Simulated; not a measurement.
# Formation energy and levels of the substitutional impurity Ni_Al in Al2O3 (R-3c), part 2 of 2

Aim: at which Fermi levels does Ni_Al in Al2O3 (R-3c) change its charge? The model is a cell of 80 host atoms with 1 Al taken out and 1 Ni put in.

Place-levels on PBEsol runs: charge-transition levels and formation energies with image-charge correction and potential alignment at the atomic sites; PAW set soft_1.

So far: Starting point; The runs of each charge state; Levels against the band edges, PBEsol.

## 3. Levels against the band edges, PBEsol (continued)

Levels between the charges placed, in eV above the valence top:

```tsv
	gap (eV)	(+1/0)	(0/−1)	(−1/−2)
PBEsol	6.04	1.36	2.15	5.57
```

Corrections by state:

```tsv
charge	moment (μB)	image terms and alignment (eV)	band filling (eV)	ε used	over the lowest of its charge, as the program ranks them, band filling apart (eV)
+1	0.0	0.321	-	principal values (9.66, 9.66, 11.75)	0.000
0	1.0	0.000	-	-	0.000
−1	2.0	0.126	-	principal values (9.66, 9.66, 11.75)	0.000
−2	1.0	0.746	-	principal values (9.66, 9.66, 11.75)	0.000
+1	2.0	0.307	-	principal values (9.66, 9.66, 11.75)	1.224
+1	4.0	0.297	-	principal values (9.66, 9.66, 11.75)	2.030
0	3.0	0.000	-	-	0.718
−1	0.0	0.132	-	principal values (9.66, 9.66, 11.75)	1.039
```

The charged structures listed were also run neutral, and place-levels reads from each pair, by the potential or the spins, how wide the charge is by which they differ; that can be the carrier of either run.

```tsv
charge	rms radius (Å)	spread where it is widest against the cell (Å)	wide from (Å)	reading
+1	2.3	1.31	1.36	narrow
−1	2.3	1.33	1.36	narrow
−2	2.2	1.32	1.36	narrow
```

The neutral runs of these pairs need not share the spin of the lowest neutral state, and very wide values only mean spread over the cell.

From the program's caveats on the states, each cut to its opening words:

- charge −2 (1 μB): it parts from the run that its charge is read beside by 2 carriers, of which the mean alone is read, by its potential at epsilon [3.29, 3.29, 3.26], taken for [...]
- charge −2 (1 μB): its displacements don't fall off away from the defect: farther atoms stand 0.014 Å off the host's places
- charge +1 (2 μB), +1 (4 μB): it parts from the run at its places by a charge that spreads by about 1.5 Å along one vector (1.4 Å or more is wide), by its potential at epsilon [3.29, 3.29, [...]
- charge +1 (2 μB): its moments are held at its close (magnetization.spin_locking), by a field of 0.391 eV a Bohr magneton, and its energy and levels are of the state that this [...]
- charge +1 (4 μB): its moments are held at its close (magnetization.spin_locking), by a field of 0.255 eV a Bohr magneton, and its energy and levels are of the state that this [...]
- charge 0 (3 μB): its moments are held at its close (magnetization.spin_locking), by a field of 0.152 eV a Bohr magneton, and its energy and levels are of the state that this [...]

Chemical potentials of the elements' reference phases, run alike. Formation energy by charge state (elemental references; gap 6.04 eV):

```tsv
charge	at valence top (eV)	at conduction bottom (eV)	correction included (eV)
+1	4.96	11.00	0.32
0	6.32	6.32	0.00
−1	8.47	2.43	0.13
−2	14.03	1.96	0.75
```

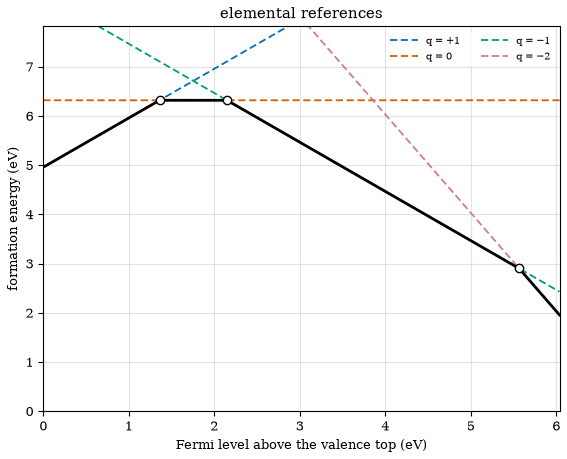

Formation energy against Fermi level; the thick line follows the lowest charge state and circles mark the transition levels.

The charge transition levels (eV, zero at the valence-band top of the host):

```tsv
	conduction bottom	valence top
Ni_Al	6.04	0.00
```

```tsv
	level	energy (eV)
Ni_Al	(+1/0)	1.36
Ni_Al	(0/−1)	2.15
Ni_Al	(−1/−2)	5.57
```

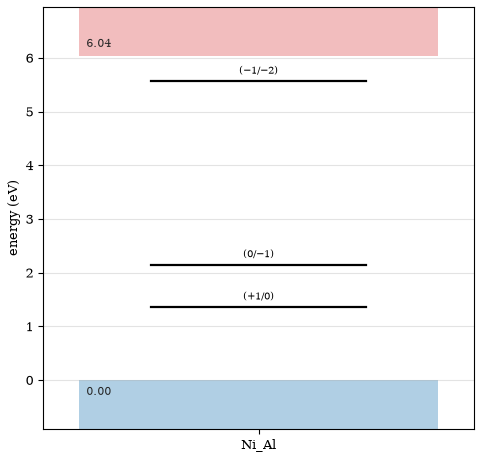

Charge transition levels. Shaded: valence and conduction bands.

## 4. The same at the relaxations' own k-points

The relaxations' own energies give the levels at their sampling, for comparison.

levels.relax_mesh.yaml

```yaml
host:
  run: host.relax.run
states: [qm2_M1.relax.run, qm1.relax.run, qm1_M2.relax.run, q0_M1.relax.run, q0_M3.relax.run, qp1.relax.run, qp1_M4.relax.run, qp1_M2.relax.run]
chemical_potentials:
  Al:
    energy: -524.554572
    dataset: <sha256 of the dataset>
  Ni:
    energy: -5804.977605
    dataset: "<sha256 of the dataset>"
```

On the command line:

```sh
dft place-levels levels.relax_mesh.yaml -- --threads 4 --pin off --max-ram 15073MiB
```

What it wrote:

```text
(+1/0) 1.369 eV above the valence edge, 4.667 eV under the conduction edge
(0/-1) 2.156 eV above the valence edge, 3.880 eV under the conduction edge
(-1/-2) 5.558 eV above the valence edge, 0.479 eV under the conduction edge
formation energy of charge +1: +4.927 eV with the Fermi level at the valence edge
formation energy of charge 0: +6.296 eV with the Fermi level at the valence edge
formation energy of charge -1: +8.453 eV with the Fermi level at the valence edge
formation energy of charge -2: +14.010 eV with the Fermi level at the valence edge
  edges by pbesol, gap 6.036 eV; the host is sampled to repeats of 9.55 Å
[... the lines on each state left out ...]
```

Elapsed: 0.28 s, on 4 threads of Arm Neoverse V1, shared host.

Levels between neighbouring charges, in eV above the valence top:

```tsv
	gap (eV)	(+1/0)	(0/−1)	(−1/−2)
one point at (¼, ¼, ¼)	6.04	1.37	2.16	5.56
a 2×2×2 shifted mesh	6.04	1.36	2.15	5.57
```

Going from one point at (¼, ¼, ¼) to a 2×2×2 shifted mesh moves the levels that carry no band-filling term by up to 0.01 eV and formation energies against the elements by up to 0.03 eV.

## 5. What came out

```yaml
gap_of_the_host: 6.04 eV (PBEsol)
level_plus_1_over_0: 1.36 eV above the valence top
level_0_minus_1: 2.15 eV above the valence top
level_minus_1_minus_2: 5.57 eV above the valence top
lowest_of_the_charges_placed_just_above_the_valence_top_0p02_ev: +1
lowest_of_the_charges_placed_just_below_the_conduction_bottom_0p02_ev: −2
lowest_formation_energy_at_mid_gap_of_the_charges_run_elemental_references: 5.45 eV
```

What this shows: Of the charges placed (−2, −1, 0 and +1), the lowest changes at 1.36 eV (+1/0), 2.15 eV (0/−1) and 5.57 eV (−1/−2) above the valence top, in a gap of 6.04 eV. (−1/−2) lies nearer to a band edge than the share of the finite-size correction in it (0.62 eV), and that correction holds for a localised charge alone. Charges above +1 and below −2 were not placed, so these runs say nothing of levels that involve them. States placed: +1 at 0 μB, 2 μB and 4 μB; 0 at 1 μB and 3 μB; −1 at 2 μB and 0 μB; −2 at 1 μB. Other spin states or structures, where not listed, weren't placed. Ni is taken at its element; compounds, which aren't counted here, bound the chemical potentials and would shift these formation energies. Going from one point at (¼, ¼, ¼) to a 2×2×2 shifted mesh moves the levels that carry no band-filling term by up to 0.01 eV and formation energies against the elements by up to 0.03 eV. Limits: PBEsol makes the gap too small and tends to spread out bound carriers; where a gas molecule sets a chemical potential or the host's formation energy, its binding is uncorrected; force components of up to 0.15 eV/Å remain in a run at the final settings.

Calculation against experiment:

| quantity | measured | PBEsol |
| --- | --- | --- |
| band gap (least gap of the host; the measured gap is an optical one, which needn't be the least gap) (eV) | 8.7 | 6.04 (-2.66 eV) |

Measured values from pmc:5906618 (2018).

**Verdict.** The band gap is off by -2.66 eV: a clear miss. Local and semilocal functionals usually give gaps below the measured ones. An optical gap can lie under the band gap by the exciton's binding. Zero-point and thermal motion shift the measured gap.

[Logs are printed without paths, hosts, clocks, repeated set-up lines and the standing remarks that a program may print on its own settings, such as how far it seeks lower states.]

[Hosts, paths, dates, database ids (printed as entryN), source tags and the programs' standing remarks are cut or masked in the printed files.]

[Where a table of states has a column of steps, it counts the stored structures, which are thinned; the runs took as many ionic steps or more.]

[A defect's name tells the site on which it was built; relaxed atoms can leave that site.]

[For some hosts the program warned that the k-mesh of the response run may be too coarse for force constants and the static dielectric constant; such warnings are not shown here.]
